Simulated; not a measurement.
Nb: elastic-constant calculation

- system: Nb (Im-3m, 1 atom in the cell)
- method: DFT, r2SCAN, PAW with the program's default frozen-core files, scalar-relativistic; elastic constants from stresses of strained cells, no spin polarisation

The structure derives from an entry of the Crystallography Open Database. It belongs to a series of runs on one base structure; here: under 1 GPa. Figures and captions count atoms from 1; the log counts them from 0 in places.

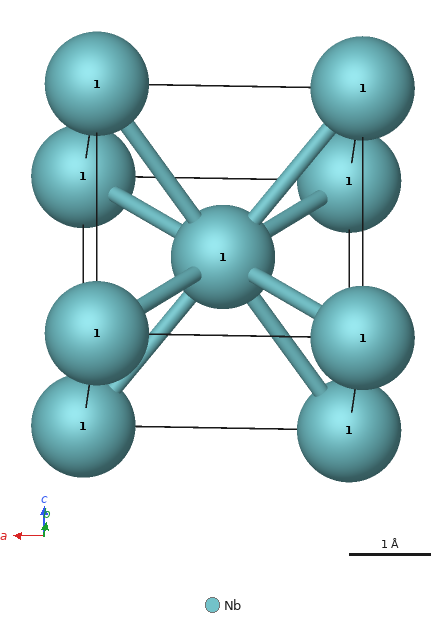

The structure (ball-and-stick view of the cell 2 times as large as that of the calculation, set on its symmetry axes, seen at an oblique angle; atoms are numbered from 1 in the order of the input). Near neighbours in the crystal (not all of them lie inside the picture): Nb has 8 Nb at 2.86 Å.

**The input**
```yaml
crystal:
  lattice:
    - [-1.64888476783, 1.64888476783, 1.64888476783]
    - [1.64888476783, -1.64888476783, 1.64888476783]
    - [1.64888476783, 1.64888476783, -1.64888476783]
  atoms:
    - { symbol: Nb, position: [0.0, 0.0, 0.0] }
kpoints:
  mp_grid: { grid: [24, 24, 24] }
scf:
  occupations: { method: fermi_dirac, width: 0.08 }
hamiltonian:
  xc: r2scan
  pseudopotentials: { kind: paw }
elastic:
  mode: relaxed_ion
  stencil: two_point
  amplitude: 0.005
```

Hardware: 1 thread of Intel Xeon (Granite Rapids), 64 GiB of memory available, shared host.

Run as:
```bash
dft run input.yaml --threads 1 --pin off --max-ram 3072MiB --backend cpu --events-out ev --progress --plain --runs-dir out
```

**Output**
```
Engine: dft, x86_64-unknown-linux-gnu
Pseudopotentials: kind: paw
Pseudopotential: Nb, paw, valence charge 13, recommended cutoff 500 eV (meta_gga), Nb.paw
Functional definition: r2SCAN
  parameter k0 = 0.174
  parameter k1 = 0.065
  parameter a1 = 4.9479
  exchange = r2scan_x(k0 = k0, k1 = k1, a1 = a1)
  correlation = r2scan_c
Crystal: 1 atoms, lattice volume = 17.932 Å³
Basis set: ecut = 500 eV, 459 PW (Γ), exchange–correlation on 96×96×96 points (64 copies of the dense FFT grid, shifted against one another)
Bands: 11, of which v1, the nominal top of the filled ones, is band 7 counted from 1 (6 counted from 0)
Symmetry: 48 space group operations
Space group: Im-3m (ITA 229), of the structure as read, at distance tolerance 2.6e-5 Å
k-points: 413 of 13824
Non-local potential: Nb, projectors of the file, l = 0: 3, l = 1: 2, l = 2: 2, l = 3: 1
PAW form: soft (Blöchl's): semilocal exchange-correlation on the pseudo side does not see the compensation charge
PAW frozen core: Nb, regenerated for the run's functional (the file was generated under x = pbe(κ = 0.804, μ = 0.2195149727645171), c = pbe(β = 0.06672455060314922))
PAW one-centre angular grid: Nb, 590 points (default); XC on 160 Gauss nodes
Initial density: superposition of atomic densities (neutral atoms: chi_scale 0, normalization atom), corrected by the library's trained network
Initial wavefunctions: pseudopotential atomic-orbital guess
Functional: x = r2scan, c = r2scan; τ floored in thin density (d = 2e-4 eV/Å³)
SCF iter   1: F=—  HF=-4563.646719 eV  |F-HF|=—  |Δ(HF+E_count)|=         —  Δρ=1.04e-2  dr2=1.55e-2  dr2_τ=9.79e-3  ethr=1.77e-3  ⟨swp⟩=5.1  Hψ=27967  notcnv=0
preconditioner: auto → none  [metal: Δε(μ)=0.005 eV  Ē_g=8.085 eV  σ=0.080 eV  W_gap=0.01  n_scr=0 (ndim 8)  ℏωp=19.6 eV  f_vac=0.000  D(μ)=1.41/eV (n_scr^D=12)]
SCF iter   2: F=—  HF=-4563.643856 eV  |F-HF|=—  |Δ(HF+E_count)|=   2.86e-3  Δρ=3.45e-3  dr2=6.47e-4  dr2_τ=5.95e-4  ethr=1.19e-4  ⟨swp⟩=2.9  Hψ=11390  notcnv=0  defer=17
SCF iter   3: F=—  HF=-4563.644183 eV  |F-HF|=—  |Δ(HF+E_count)|=   3.28e-4  Δρ=1.38e-3  dr2=9.46e-5  dr2_τ=1.88e-5  ethr=4.98e-6  ⟨swp⟩=1.8  Hψ=5805  notcnv=0  defer=18
SCF iter   4: F=—  HF=-4563.644268 eV  |F-HF|=—  |Δ(HF+E_count)|=   8.50e-5  Δρ=7.80e-5  dr2=5.55e-7  dr2_τ=5.42e-8  ethr=7.28e-7  ⟨swp⟩=2.6  Hψ=6567  notcnv=0  defer=18
SCF iter   5: F=—  HF=-4563.644269 eV  |F-HF|=—  |Δ(HF+E_count)|=   5.72e-7  Δρ=2.55e-5  dr2=6.08e-8  dr2_τ=3.41e-8  ethr=4.27e-9  ⟨swp⟩=2.0  Hψ=7217  notcnv=0  defer=18
SCF iter   6: F=—  HF=-4563.644269 eV  |F-HF|=—  |Δ(HF+E_count)|=   5.38e-9  Δρ=5.58e-6  dr2=2.89e-9  dr2_τ=2.76e-10  ethr=4.68e-10  ⟨swp⟩=3.0  Hψ=7503  notcnv=0  defer=18
SCF iter   7: F=—  HF=-4563.644269 eV  |F-HF|=—  |Δ(HF+E_count)|=  1.29e-10  Δρ=7.15e-7  dr2=4.30e-11  dr2_τ=4.81e-12  ethr=2.22e-11  ⟨swp⟩=3.0  Hψ=7347  notcnv=0  defer=18
SCF iter   8: F=—  HF=-4563.644269 eV  |F-HF|=—  |Δ(HF+E_count)|=  1.82e-12  Δρ=5.61e-8  dr2=2.52e-13  dr2_τ=4.33e-14  ethr=3.30e-13 (applied; sched 1.00e-12)  ⟨swp⟩=2.9  Hψ=7397  notcnv=0  defer=24
SCF iter   9: F=-4563.644269 eV  HF=-4563.644269 eV  |F-HF|=9.09e-13  |Δ(HF+E_count)|=  9.09e-13  Δρ=2.83e-9  dr2=4.07e-16  dr2_τ=3.11e-16  ethr=1.00e-12  ⟨swp⟩=4.2  Hψ=14692  notcnv=0
SCF 1 converged in 9 iterations: F = -4563.644269 eV  dr2 = 4.07e-16
  greatest PAW one-centre occupation: 1.000 electrons in one spin orbital (limit 2), on the Nb atom at site 0 (counted from 0), in its partial waves of l = 0
Initial density: handed on by an earlier stage of this run
Initial wavefunctions: those handed on with the density
iter 1 solved again at ethr=1.00e-12 eV; its pass at ethr=3.10e-3 eV (dr2=7.58e-16 eV) is discarded
SCF iter   1: F=—  HF=-4563.644269 eV  |F-HF|=—  |Δ(HF+E_count)|=         —  Δρ=3.15e-9  dr2=3.86e-16  dr2_τ=4.49e-16  ethr=1.00e-12  ⟨swp⟩=1.0  Hψ=28764  notcnv=0
preconditioner: auto → none  [metal: Δε(μ)=0.002 eV  Ē_g=8.049 eV  σ=0.080 eV  W_gap=0.01  n_scr=0 (ndim 8)  ℏωp=19.6 eV  f_vac=0.000  D(μ)=1.42/eV (n_scr^D=12)]
SCF iter   2: F=-4563.644269 eV  HF=-4563.644269 eV  |F-HF|=4.55e-12  |Δ(HF+E_count)|=  3.64e-12  Δρ=1.47e-9  dr2=1.28e-16  dr2_τ=6.40e-17  ethr=1.00e-12  ⟨swp⟩=4.0  Hψ=14109  notcnv=0
SCF 2 converged in 2 iterations: F = -4563.644269 eV  dr2 = 1.28e-16
Crystal: 1 atoms, lattice volume = 17.842 Å³
Basis set: ecut = 500 eV, 441 PW (Γ), exchange–correlation on 96×96×96 points (64 copies of the dense FFT grid, shifted against one another)
Symmetry: 16 space group operations
k-points: 1063 of 13824
iter 1 solved again at ethr=9.79e-8 eV; its pass at ethr=3.10e-3 eV (dr2=1.27e-5 eV) is discarded
SCF iter   1: F=—  HF=-4563.642443 eV  |F-HF|=—  |Δ(HF+E_count)|=         —  Δρ=3.66e-4  dr2=9.78e-6  dr2_τ=5.64e-4  ethr=9.79e-8  ⟨swp⟩=3.2  Hψ=90980  notcnv=0  defer=52
preconditioner: auto → none  [metal: Δε(μ)=0.002 eV  Ē_g=8.097 eV  σ=0.080 eV  W_gap=0.01  n_scr=0 (ndim 8)  ℏωp=19.7 eV  f_vac=0.000  D(μ)=1.41/eV (n_scr^D=12)]
SCF iter   2: F=—  HF=-4563.643351 eV  |F-HF|=—  |Δ(HF+E_count)|=   9.08e-4  Δρ=3.44e-4  dr2=9.87e-6  dr2_τ=8.24e-7  ethr=7.52e-8  ⟨swp⟩=2.0  Hψ=18871  notcnv=0  defer=52
SCF iter   3: F=—  HF=-4563.643359 eV  |F-HF|=—  |Δ(HF+E_count)|=   7.85e-6  Δρ=1.46e-4  dr2=1.55e-6  dr2_τ=1.49e-7  ethr=7.52e-8  ⟨swp⟩=2.2  Hψ=18343  notcnv=0  defer=52
SCF iter   4: F=—  HF=-4563.643361 eV  |F-HF|=—  |Δ(HF+E_count)|=   1.77e-6  Δρ=1.32e-5  dr2=3.28e-8  dr2_τ=1.21e-8  ethr=1.19e-8  ⟨swp⟩=2.1  Hψ=17510  notcnv=0  defer=52
SCF iter   5: F=—  HF=-4563.643360 eV  |F-HF|=—  |Δ(HF+E_count)|=   1.08e-8  Δρ=7.62e-6  dr2=7.53e-9  dr2_τ=8.87e-10  ethr=2.52e-10  ⟨swp⟩=2.1  Hψ=17837  notcnv=0  defer=52
SCF iter   6: F=—  HF=-4563.643360 eV  |F-HF|=—  |Δ(HF+E_count)|=   1.62e-9  Δρ=3.13e-6  dr2=1.22e-9  dr2_τ=6.54e-11  ethr=5.80e-11  ⟨swp⟩=2.4  Hψ=18271  notcnv=0  defer=52
SCF iter   7: F=—  HF=-4563.643360 eV  |F-HF|=—  |Δ(HF+E_count)|=  5.21e-10  Δρ=8.67e-7  dr2=9.12e-11  dr2_τ=5.43e-12  ethr=9.39e-12  ⟨swp⟩=2.7  Hψ=18593  notcnv=0  defer=52
SCF iter   8: F=—  HF=-4563.643360 eV  |F-HF|=—  |Δ(HF+E_count)|=  4.73e-11  Δρ=2.42e-7  dr2=7.22e-12  dr2_τ=4.70e-13  ethr=7.02e-13 (applied; sched 1.00e-12)  ⟨swp⟩=2.8  Hψ=18965  notcnv=0  defer=54
SCF iter   9: F=—  HF=-4563.643360 eV  |F-HF|=—  |Δ(HF+E_count)|=  6.37e-12  Δρ=6.51e-8  dr2=5.26e-13  dr2_τ=3.60e-14  ethr=5.55e-14 (applied; sched 1.00e-12)  ⟨swp⟩=2.8  Hψ=19040  notcnv=0  defer=57
SCF iter  10: F=-4563.643360 eV  HF=-4563.643360 eV  |F-HF|=2.73e-12  |Δ(HF+E_count)|=  2.73e-12  Δρ=3.65e-10  dr2=1.62e-17  dr2_τ=4.60e-19  ethr=1.00e-12  ⟨swp⟩=4.0  Hψ=36469  notcnv=0
SCF 3 converged in 10 iterations: F = -4563.643360 eV  dr2 = 1.62e-17
Crystal: 1 atoms, lattice volume = 18.022 Å³
iter 1 solved again at ethr=1.62e-10 eV; its pass at ethr=3.10e-3 eV (dr2=2.10e-8 eV) is discarded
SCF iter   1: F=—  HF=-4563.644462 eV  |F-HF|=—  |Δ(HF+E_count)|=         —  Δρ=2.04e-5  dr2=2.07e-8  dr2_τ=8.55e-8  ethr=1.62e-10  ⟨swp⟩=3.2  Hψ=86296  notcnv=0  defer=48
preconditioner: auto → none  [metal: Δε(μ)=0.001 eV  Ē_g=8.015 eV  σ=0.080 eV  W_gap=0.00  n_scr=0 (ndim 8)  ℏωp=19.6 eV  f_vac=0.000  D(μ)=1.43/eV (n_scr^D=12)]
SCF iter   2: F=—  HF=-4563.644463 eV  |F-HF|=—  |Δ(HF+E_count)|=   4.74e-7  Δρ=1.12e-5  dr2=6.87e-9  dr2_τ=3.25e-9  ethr=1.59e-10  ⟨swp⟩=2.0  Hψ=18702  notcnv=0  defer=48
SCF iter   3: F=—  HF=-4563.644463 eV  |F-HF|=—  |Δ(HF+E_count)|=   2.76e-8  Δρ=4.36e-6  dr2=8.20e-10  dr2_τ=4.24e-10  ethr=5.29e-11  ⟨swp⟩=2.0  Hψ=18064  notcnv=0  defer=48
SCF iter   4: F=—  HF=-4563.644463 eV  |F-HF|=—  |Δ(HF+E_count)|=   4.99e-9  Δρ=6.76e-7  dr2=3.85e-11  dr2_τ=1.13e-11  ethr=6.31e-12  ⟨swp⟩=2.8  Hψ=18574  notcnv=0  defer=48
SCF iter   5: F=—  HF=-4563.644463 eV  |F-HF|=—  |Δ(HF+E_count)|=  4.73e-11  Δρ=1.23e-7  dr2=1.73e-12  dr2_τ=6.08e-13  ethr=2.96e-13 (applied; sched 1.00e-12)  ⟨swp⟩=2.0  Hψ=17600  notcnv=0  defer=56
SCF iter   6: F=-4563.644463 eV  HF=-4563.644463 eV  |F-HF|=5.46e-12  |Δ(HF+E_count)|=    0.00e0  Δρ=2.73e-8  dr2=3.08e-14  dr2_τ=2.60e-14  ethr=1.00e-12  ⟨swp⟩=2.7  Hψ=43351  notcnv=0
SCF 4 converged in 6 iterations: F = -4563.644463 eV  dr2 = 3.08e-14
Basis set: ecut = 500 eV, 455 PW (Γ), exchange–correlation on 96×96×96 points (64 copies of the dense FFT grid, shifted against one another)
Symmetry: 8 space group operations
k-points: 1963 of 13824
iter 1 solved again at ethr=2.93e-7 eV; its pass at ethr=3.10e-3 eV (dr2=3.81e-5 eV) is discarded
SCF iter   1: F=—  HF=-4563.644036 eV  |F-HF|=—  |Δ(HF+E_count)|=         —  Δρ=6.82e-4  dr2=6.48e-5  dr2_τ=2.08e-4  ethr=2.93e-7  ⟨swp⟩=2.1  Hψ=154674  notcnv=0  defer=80
eigensolver tolerance schedule calibrated: the retry pair's looser diagonalisation under-reported the residual by θ = 0.41 (0.10/decade); ethr = c·dr2/N_el runs at the constant in force after the calibration composes with the one it found (an armed cap, an earlier calibration), c = 9.5e-2
preconditioner: auto → none  [metal: Δε(μ)=0.000 eV  Ē_g=8.053 eV  σ=0.080 eV  W_gap=0.00  n_scr=0 (ndim 8)  ℏωp=19.6 eV  f_vac=0.000  D(μ)=1.42/eV (n_scr^D=12)]
SCF iter   2: F=—  HF=-4563.644251 eV  |F-HF|=—  |Δ(HF+E_count)|=   2.14e-4  Δρ=2.58e-4  dr2=3.87e-6  dr2_τ=1.51e-6  ethr=2.93e-7  ⟨swp⟩=2.0  Hψ=32446  notcnv=0  defer=80
SCF iter   3: F=—  HF=-4563.644254 eV  |F-HF|=—  |Δ(HF+E_count)|=   3.21e-6  Δρ=1.55e-4  dr2=1.27e-6  dr2_τ=6.10e-8  ethr=2.84e-8  ⟨swp⟩=1.0  Hψ=21521  notcnv=0  defer=80
SCF iter   4: F=—  HF=-4563.644256 eV  |F-HF|=—  |Δ(HF+E_count)|=   1.51e-6  Δρ=9.70e-6  dr2=1.82e-8  dr2_τ=1.45e-9  ethr=9.35e-9  ⟨swp⟩=2.0  Hψ=32520  notcnv=0  defer=80
SCF iter   5: F=—  HF=-4563.644256 eV  |F-HF|=—  |Δ(HF+E_count)|=   2.15e-9  Δρ=3.31e-6  dr2=2.26e-9  dr2_τ=7.73e-11  ethr=1.33e-10  ⟨swp⟩=1.9  Hψ=31791  notcnv=0  defer=80
SCF iter   6: F=—  HF=-4563.644256 eV  |F-HF|=—  |Δ(HF+E_count)|=  4.91e-11  Δρ=1.45e-6  dr2=4.35e-10  dr2_τ=1.92e-11  ethr=1.66e-11  ⟨swp⟩=1.0  Hψ=21506  notcnv=0  defer=80
SCF iter   7: F=—  HF=-4563.644256 eV  |F-HF|=—  |Δ(HF+E_count)|=  2.18e-11  Δρ=2.26e-7  dr2=9.61e-12  dr2_τ=7.34e-13  ethr=3.19e-12  ⟨swp⟩=2.0  Hψ=32528  notcnv=0  defer=80
SCF iter   8: F=—  HF=-4563.644256 eV  |F-HF|=—  |Δ(HF+E_count)|=  1.82e-12  Δρ=7.08e-8  dr2=9.94e-13  dr2_τ=3.21e-14  ethr=7.05e-14 (applied; sched 1.00e-12)  ⟨swp⟩=2.0  Hψ=32022  notcnv=0  defer=87
SCF iter   9: F=-4563.644256 eV  HF=-4563.644256 eV  |F-HF|=2.73e-12  |Δ(HF+E_count)|=  1.82e-12  Δρ=3.20e-9  dr2=1.70e-15  dr2_τ=8.55e-17  ethr=1.00e-12  ⟨swp⟩=2.3  Hψ=77409  notcnv=0
SCF 5 converged in 9 iterations: F = -4563.644256 eV  dr2 = 1.70e-15
iter 1 solved again at ethr=2.24e-10 eV; its pass at ethr=3.10e-3 eV (dr2=2.91e-8 eV) is discarded
SCF iter   1: F=—  HF=-4563.644256 eV  |F-HF|=—  |Δ(HF+E_count)|=         —  Δρ=1.60e-5  dr2=2.83e-8  dr2_τ=9.88e-9  ethr=2.24e-10  ⟨swp⟩=2.5  Hψ=152763  notcnv=0  defer=77
preconditioner: auto → none  [metal: Δε(μ)=0.000 eV  Ē_g=8.052 eV  σ=0.080 eV  W_gap=0.00  n_scr=0 (ndim 8)  ℏωp=19.6 eV  f_vac=0.000  D(μ)=1.42/eV (n_scr^D=12)]
SCF iter   2: F=—  HF=-4563.644256 eV  |F-HF|=—  |Δ(HF+E_count)|=   5.05e-8  Δρ=7.82e-6  dr2=4.66e-9  dr2_τ=9.89e-10  ethr=2.18e-10  ⟨swp⟩=3.0  Hψ=34692  notcnv=0  defer=77
SCF iter   3: F=—  HF=-4563.644256 eV  |F-HF|=—  |Δ(HF+E_count)|=   9.73e-9  Δρ=1.84e-6  dr2=2.78e-10  dr2_τ=7.80e-11  ethr=3.59e-11  ⟨swp⟩=2.5  Hψ=32218  notcnv=0  defer=77
SCF iter   4: F=—  HF=-4563.644256 eV  |F-HF|=—  |Δ(HF+E_count)|=  4.77e-10  Δρ=3.13e-7  dr2=7.79e-12  dr2_τ=5.14e-13  ethr=2.14e-12  ⟨swp⟩=2.5  Hψ=30806  notcnv=0  defer=77
SCF iter   5: F=—  HF=-4563.644256 eV  |F-HF|=—  |Δ(HF+E_count)|=  8.19e-12  Δρ=6.52e-8  dr2=3.85e-13  dr2_τ=1.23e-13  ethr=5.99e-14 (applied; sched 1.00e-12)  ⟨swp⟩=2.8  Hψ=34957  notcnv=0  defer=87
SCF iter   6: F=-4563.644256 eV  HF=-4563.644256 eV  |F-HF|=9.09e-13  |Δ(HF+E_count)|=  2.73e-12  Δρ=1.51e-8  dr2=1.91e-14  dr2_τ=2.60e-15  ethr=1.00e-12  ⟨swp⟩=4.0  Hψ=68333  notcnv=0
SCF 6 converged in 6 iterations: F = -4563.644256 eV  dr2 = 1.91e-14
SCF converged after 2 iterations
Free energy (F): -4563.644269 eV
Harris-Foulkes:  -4563.644269 eV  (|F-HF|=4.55e-12)
Internal energy: -4563.614402 eV  (E = F + TS)
E sigma→0 (E₀):  -4563.629335 eV
Entropy (-TS):   -0.029867 eV (-29.867 meV/atom)
Fermi energy:    17.838911 eV
--- Per-component energies (eV) ---
  E_band       = -77.122119
  E_kinetic    = 394.442046
  E_local      = -688.382679  (includes V_loc(G=0)·N_el)
  E_nonlocal   = 119.533331
  E_hartree    = 213.821912
  E_xc         = -169.804646
  E_vxc        = -236.995656  (∫ρ·V_xc dr)
  E_paw        = -3090.272783  (= ΣΔE_a)
  E_vpaw       = -108.309064  (= ΣTr[D̂ρ^β])
  E_aug_tail   = 0.000004  (compensation charges beyond the density's cutoff)
  E_vtau       = 14.946074  (kinetic-family band-sum trace: ∫τ·v_τ [+ j·A + Jᵃ·Aᵃ] dr)
  E_ewald      = -1342.759157
  E_core_change = -0.192431  (= ΣΔE_core)
  E_smearing   = -0.029867  (= −TS)
  E_closure    = 0.000000  (closes the sum)
  Σ components = -4563.644269   (vs F -4563.644269, Δ=0.00e0)
--- Forces (eV/Å), atoms counted from 1 ---
  atom   1  Nb     0.00000000    -0.00000000    -0.00000000
  max |Σ_I F_I| component: 2.30e-30 eV/Å
--- Stress (GPa, compression-positive) ---
        0.979841       0.000000       0.000000
        0.000000       0.979841      -0.000000
       -0.000000      -0.000000       0.979841
  P = ⅓ Tr σ = 0.9798 GPa (9.798 kbar)
--- Band table (eV; the first three rows and the last of 413) ---
  k-point 0: bands = ["-38.3135", "-12.8426", "-12.8426", "-12.8426", "11.5529", "18.2669", "18.2669", "18.2669", "21.4028", "21.4028", "32.5899"]
  k-point 1: bands = ["-38.3089", "-12.8697", "-12.8507", "-12.8428", "11.6292", "18.2185", "18.2555", "18.3389", "21.3241", "21.4019", "32.6540"]
  k-point 2: bands = ["-38.2955", "-12.9486", "-12.8744", "-12.8435", "11.8524", "18.0801", "18.2131", "18.5533", "21.1284", "21.4019", "32.8280"]
  k-point 412: bands = ["-37.8478", "-13.8376", "-13.8376", "-13.8376", "13.9083", "13.9083", "23.7189", "23.7189", "23.7189", "27.3806", "27.3806"]
--- Elastic constants: 2 strain directions × 2 members + reference (group order 48) ---
  dense FFT box of the reference and of every strained cell: 24×24×24
  strains applied: 11, 23; error gains: componentwise 1.00 (the most a stress slope's error grows in a printed constant), spectral 1.73 (1 for all six strains in a standard setting)
  C = ∂σ_k/∂η_j (tension-positive GPa; Voigt order 11 22 33 23 13 12):
       255.618    137.438    137.438      0.000      0.000      0.000
       137.438    255.618    137.438      0.000     -0.000      0.000
       137.438    137.438    255.618      0.000      0.000     -0.000
         0.000      0.000      0.000      9.101     -0.000      0.000
         0.000      0.000      0.000      0.000      9.101     -0.000
        -0.000      0.000     -0.000     -0.000     -0.000      9.101
  reference stress σ⁰ (GPa):     -0.980     -0.980     -0.980      0.000      0.000     -0.000
  C* (energy form; C + prestress term) asymmetry max|C*_kj − C*_jk| = 8.527e-14 GPa — a small one proves nothing (zero by symmetry where the batch's group is 432, −43m or m−3m); a large one is finite-difference/SCF noise where every solve meets its electron count
  moduli (Voigt/Reuss/Hill, GPa): K = 176.83/176.83/176.83   G = 29.10/13.76/21.43   E = 61.78   ν = 0.442
  mechanically stable: yes (min eigenvalue of sym C = 9.10 GPa)
  strain η (Voigt 11):  stress-route row diagonal C_11 = 255.62 GPa, energy-path curvature d²(F+E_count+ΔE)/dδ²/Ω₀ = 255.65 GPa
         δ    σ_11 (GPa)             F (eV)   n_scf  n_hpsi   n_pw
    -5.000e-3      -2.2722       -4563.6433605      10  288999    470   relax 0 steps, max|allowed force component| 0.00e0 eV/Å
     5.000e-3       0.2840       -4563.6444626       6  216741    471   relax 0 steps, max|allowed force component| 0.00e0 eV/Å
  strain η (Voigt 23):  stress-route row diagonal C_44 = 9.10 GPa, energy-path curvature d²(F+E_count+ΔE)/dδ²/Ω₀ = 9.59 GPa
         δ    σ_23 (GPa)             F (eV)   n_scf  n_hpsi   n_pw
    -5.000e-3      -0.0455       -4563.6442557       9  462639    470   relax 0 steps, max|allowed force component| 0.00e0 eV/Å
     5.000e-3       0.0455       -4563.6442557       6  379943    470   relax 0 steps, max|allowed force component| 0.00e0 eV/Å
```

**File elastic.tsv**
```
# convention: tension-positive GPa; Voigt order 11 22 33 23 13 12; engineering shear strains; stresses and constants hold the Pulay correction, whose part of sigma0, of c and of each member's stress the lines and columns named pulay_correction_..._gpa give (of
# sigma0_gpa = -9.7984121082e-1 -9.7984121082e-1 -9.7984121082e-1 3.0109445380e-16 5.7902779576e-17 -1.8528889464e-16
# pulay_correction_sigma0_gpa = -9.6223229128e-2 -9.6223229128e-2 -9.6223229128e-2 -4.8063830703e-20 -5.6545683180e-21 -1.6963704954e-20
# c_energy_asymmetry_gpa = 8.5265128291e-14
# group_order = 48
# error_gain_componentwise = 1.0000000000e0	error_gain_spectral = 1.7320508076e0
# k_voigt_gpa = 1.7683151398e2	k_reuss_gpa = 1.7683151398e2	k_hill_gpa = 1.7683151398e2
# g_voigt_gpa = 2.9096293348e1	g_reuss_gpa = 1.3755263248e1	g_hill_gpa = 2.1425778298e1
# youngs_gpa = 6.1782061797e1	poisson = 4.4176937092e-1
# min_eigenvalue_gpa = 9.1005474337e0	stable = true
# k	c_k1_gpa	c_k2_gpa	c_k3_gpa	c_k4_gpa	c_k5_gpa	c_k6_gpa	c_energy_k1_gpa	c_energy_k2_gpa	c_energy_k3_gpa	c_energy_k4_gpa	c_energy_k5_gpa	c_energy_k6_gpa	pulay_correction_c_k1_gpa	pulay_correction_c_k2_gpa	pulay_correction_c_k3_gpa	pulay_correction_c_k4_gpa	pu
```

**Key numbers**

| quantity | value |
| --- | --- |
| outcome | converged |
| space group (tolerance 0.01 Å) | Im-3m (229) |
| electrons treated | 13 |
| free energy | −4563.6443 eV |
| Fermi energy | 17.839 eV |
| pressure | 0.98 GPa |
| largest force (length of the vector) | under 0.001 eV/Å |
| wall time | 83 s |
| peak memory | 0.85 GiB |
